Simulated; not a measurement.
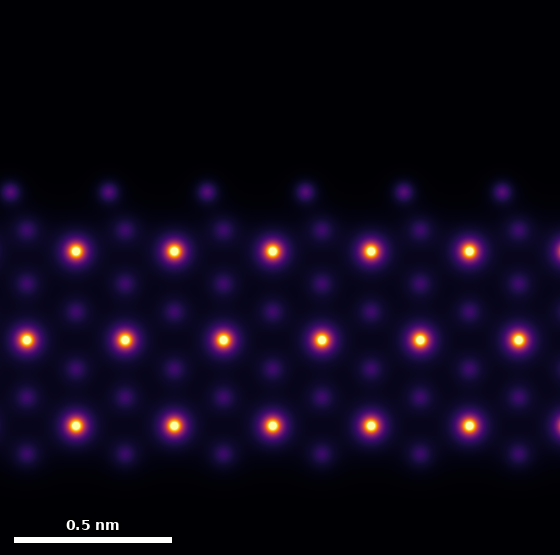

Cross-section of a slab, seen along a direction in its plane, the normal pointing up. Computed as the sum of neutral-atom potentials (tabulated electron scattering factors, B = 0.3 Å²) projected along the beam and smoothed by 0.25 Å; brighter is more positive. Atomic positions: the end point of a relaxation in a fixed cell under constraints with DFT PBEsol, scalar-relativistic, plane waves, PAW. The model holds B, Hf and F.

How many atomic planes does the slab have, and what do they hold from top to bottom?

10 planes (atoms within 0.35 Å in height count as one plane; some lie less than 0.7 Å apart in height):

| plane | content | depth below the top plane (Å) |
| --- | --- | --- |
| 1 | F | 0.0 |
| 2 | B | 1.2 |
| 3 | Hf | 1.9 |
| 4 | B | 2.9 |
| 5 | B | 3.8 |
| 6 | Hf | 4.7 |
| 7 | B | 5.6 |
| 8 | B | 6.5 |
| 9 | Hf | 7.4 |
| 10 | B | 8.3 |

How thick is it, and how does it end on either side?

The outermost planes are 8.3 Å apart. The upper face ends in F and the lower in B, so the sequence of planes is different from the two sides.

The model is a (100) slab of HfB2 (P6/mmm) with overall composition Hf3B6F.

Run time: the PBEsol relaxation behind this (10 atoms in its input) needed 4.7 min on one thread (processor not recorded). The program was a development build.
